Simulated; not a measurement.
Ag: single-point calculation

System: Ag (Immm, 2 atoms in the cell).
Method: DFT, PBE, plane waves, PAW, no spin polarisation.

The structure derives from a Materials Project entry. Figures and captions count atoms from 1; the log counts them from 0 in places.

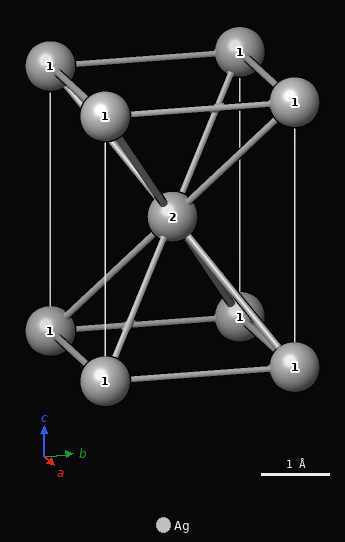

**Figure 1.** The structure as given in the input (ball-and-stick view of the cell of the calculation, seen slightly off an axis; atoms are numbered from 1 in the order of the input).

**Input file**
```yaml
crystal:
  lattice:
    - [2.1048553496, 2.1048553496, 0.0]
    - [-2.0784639546, 2.0784639546, 0.0]
    - [0.0, 0.0, 4.0973014472]
  atoms:
    - { symbol: Ag, position: [0.0, 0.0, 0.0] }
    - { symbol: Ag, position: [0.5, 0.5, 0.5] }
  symmetry: { detect: false }
basis:
  ecutwfc: 420
kpoints:
  mp_grid: { grid: [14, 14, 10] }
hamiltonian:
  xc: pbe
scf:
  occupations: { method: gaussian, width: 0.1 }
output:
  forces: true
  eigenvalues: true
  stress: true
```

Machine: 1 thread of Intel Xeon (Granite Rapids), 176 GiB of memory available, shared host.

Launched with:
```bash
dft run input.yaml --threads 1 --pin off --max-ram 2560MiB --backend cpu --events-out ev --progress --plain --runs-dir out
```

**Log**
```
Engine: dft, x86_64-unknown-linux-gnu
Pseudopotentials: kind: paw
Pseudopotential: Ag, paw, valence charge 19, recommended cutoff 420 eV (normal), Ag.paw
Functional definition: PBE
  parameter kappa = 0.804
  parameter beta = 0.06672455060314922
  exchange = pbe_x(kappa = kappa, mu = beta*pi^2/3)
  correlation = pbe_c(beta = beta)
Crystal: 2 atoms, lattice volume = 35.850 Å³
Basis set: ecut = 420 eV, 677 PW (Γ), exchange–correlation on 40×40×60 points (8 copies of the dense FFT grid, shifted against one another)
Bands: 23, of which v1, the nominal top of the filled ones, is band 19 counted from 1 (18 counted from 0)
Symmetry: 1 space group operations
k-points: 984 of 1960 (time reversal used)
Non-local potential: Ag, projectors of the file, l = 0: 3, l = 1: 2, l = 2: 2, l = 3: 1
PAW form: soft (Blöchl's): semilocal exchange-correlation on the pseudo side does not see the compensation charge
PAW one-centre angular grid: Ag, 590 points (default); XC on 64 Gauss nodes
Initial density: superposition of atomic densities (neutral atoms: chi_scale 0, normalization atom), corrected by the library's trained network
Initial wavefunctions: pseudopotential atomic-orbital guess
Functional: x = pbe(κ = 0.804, μ = 0.2195149727645171), c = pbe(β = 0.06672455060314922)
SCF iter   1: F=—  HF=-15181.107324 eV  |F-HF|=—  |Δ(HF+E_count)|=         —  Δρ=8.43e-4  dr2=5.26e-5  ethr=1.77e-3  ⟨swp⟩=4.6  Hψ=82422  notcnv=0
preconditioner: auto → Kerker (q_TF=auto, 2.755 Å⁻¹)  [metal: Δε(μ)=0.066 eV  Ē_g=10.883 eV  σ=0.100 eV  W_gap=0.36  n_scr=14 (ndim 8)  ℏωp=29.1 eV  f_vac=0.000  D(μ)=0.52/eV (n_scr^D=2)]
SCF iter   2: F=—  HF=-15181.108013 eV  |F-HF|=—  |Δ(HF+E_count)|=   6.89e-4  Δρ=4.56e-4  dr2=1.25e-5  ethr=1.38e-7  ⟨swp⟩=2.9  Hψ=56502  notcnv=0
SCF iter   3: F=—  HF=-15181.108084 eV  |F-HF|=—  |Δ(HF+E_count)|=   7.15e-5  Δρ=9.14e-5  dr2=7.85e-7  ethr=3.28e-8  ⟨swp⟩=2.0  Hψ=33382  notcnv=0
iter 4 did not close the SCF: its close was put off for the readings that it lacked (scf_convergence_deferred on its scf_iter line)
SCF iter   4: F=-15181.108087 eV  HF=-15181.108087 eV  |F-HF|=3.80e-8  |Δ(HF+E_count)|=   3.06e-6  Δρ=1.50e-5  dr2=4.28e-8  ethr=2.07e-9  ⟨swp⟩=2.0  Hψ=33384  notcnv=0
iter 5 did not close the SCF: its close was put off for the readings that it lacked (scf_convergence_deferred on its scf_iter line)
SCF iter   5: F=-15181.108087 eV  HF=-15181.108087 eV  |F-HF|=2.80e-10  |Δ(HF+E_count)|=   4.21e-8  Δρ=3.23e-6  dr2=3.54e-9  ethr=1.13e-10  ⟨swp⟩=2.2  Hψ=34239  notcnv=0
SCF iter   6: F=-15181.108087 eV  HF=-15181.108087 eV  |F-HF|=2.91e-11  |Δ(HF+E_count)|=  5.31e-10  Δρ=7.93e-7  dr2=1.65e-10  ethr=9.31e-12  ⟨swp⟩=1.9  Hψ=62976  notcnv=0
SCF 1 converged in 6 iterations: F = -15181.108087 eV  dr2 = 1.65e-10
  greatest PAW one-centre occupation: 1.000 electrons in one spin orbital (limit 2), on the Ag atom at site 0 (counted from 0), in its partial waves of l = 0
SCF converged after 6 iterations
Free energy (F): -15181.108087 eV
Harris-Foulkes:  -15181.108087 eV  (|F-HF|=2.91e-11)
Internal energy: -15181.105504 eV  (E = F + TS)
E sigma→0 (E₀):  -15181.106796 eV
Entropy (-TS):   -0.002583 eV (-1.292 meV/atom)
Fermi energy:    16.297117 eV
--- Per-component energies (eV) ---
  E_band       = -504.864532
  E_kinetic    = 1053.837637
  E_local      = -4543.253996  (includes V_loc(G=0)·N_el)
  E_nonlocal   = 160.117487
  E_hartree    = 2058.409381
  E_xc         = -369.373930
  E_vxc        = -469.293545  (∫ρ·V_xc dr)
  E_paw        = -7804.059439  (= ΣΔE_a)
  E_vpaw       = -823.091266  (= ΣTr[D̂ρ^β])
  E_aug_tail   = 0.000649  (compensation charges beyond the density's cutoff)
  E_ewald      = -5736.783294
  E_smearing   = -0.002583  (= −TS)
  E_closure    = 0.000000  (closes the sum)
  Σ components = -15181.108087   (vs F -15181.108087, Δ=0.00e0)
--- Forces (eV/Å), atoms counted from 1 ---
  atom   1  Ag    -0.00000002     0.00000001    -0.00000000
  atom   2  Ag     0.00000002    -0.00000002    -0.00000002
  max |Σ_I F_I| component: 2.31e-8 eV/Å
--- Stress (GPa, compression-positive) ---
       -0.435829      -0.557042      -0.000000
       -0.557042      -0.435829       0.000000
       -0.000000       0.000000      -0.427280
  P = ⅓ Tr σ = -0.4330 GPa (-4.330 kbar)
--- Band table (eV; the first three rows and the last of 984) ---
  k-point 0: bands = ["-75.5809", "-75.5622", "-39.1180", "-39.0441", "-39.0413", "-38.9884", "-38.9875", "-38.9867", "8.8362", "10.1435", "10.2724", "11.5698", "11.6447", "11.7247", "12.5349", "12.6570", "13.2967", "13.5233", "13.5275", "18.1298", "22.9530", "26.1970", "26.6359"]
  k-point 1: bands = ["-75.5805", "-75.5627", "-39.1149", "-39.0428", "-39.0399", "-38.9916", "-38.9889", "-38.9880", "8.9398", "10.1849", "10.3046", "11.6059", "11.6795", "11.6848", "12.5526", "12.6192", "13.2770", "13.4607", "13.4614", "17.4548", "23.7880", "26.3808", "26.8174"]
  k-point 2: bands = ["-75.5792", "-75.5640", "-39.1059", "-39.0388", "-39.0361", "-39.0011", "-38.9929", "-38.9919", "9.2426", "10.3009", "10.3990", "11.5705", "11.7127", "11.7830", "12.5168", "12.6041", "13.2200", "13.2776", "13.2862", "16.1201", "25.5998", "26.9151", "27.3460"]
  k-point 983: bands = ["-75.5635", "-75.5635", "-39.0784", "-39.0784", "-39.0696", "-39.0696", "-39.0429", "-39.0429", "10.8732", "10.8732", "11.3756", "11.3756", "11.4176", "11.4176", "12.6139", "12.6139", "13.4745", "13.4745", "21.9907", "21.9907", "22.0677", "22.0677", "22.7759"]
```

**Results in brief**

- outcome: converged
- space group (tolerance 0.01 Å): Immm (71)
- electrons treated: 38
- free energy: −15181.1081 eV
- Fermi energy: 16.297 eV
- gap on the k-point mesh: none (metallic)
- pressure: −0.43 GPa
- largest force (length of the vector): under 0.001 eV/Å
- wall time: 44 s
- peak memory: 0.93 GiB

**Remarks**

Settings chosen away from the usual ones: kpoints.mp_grid.grid set to [14, 14, 10] (from [18, 18, 12]); crystal.symmetry set to {"detect": false}. These settings are looser than, or depart from, a standard set-up, so the numbers are not reference values for this system.
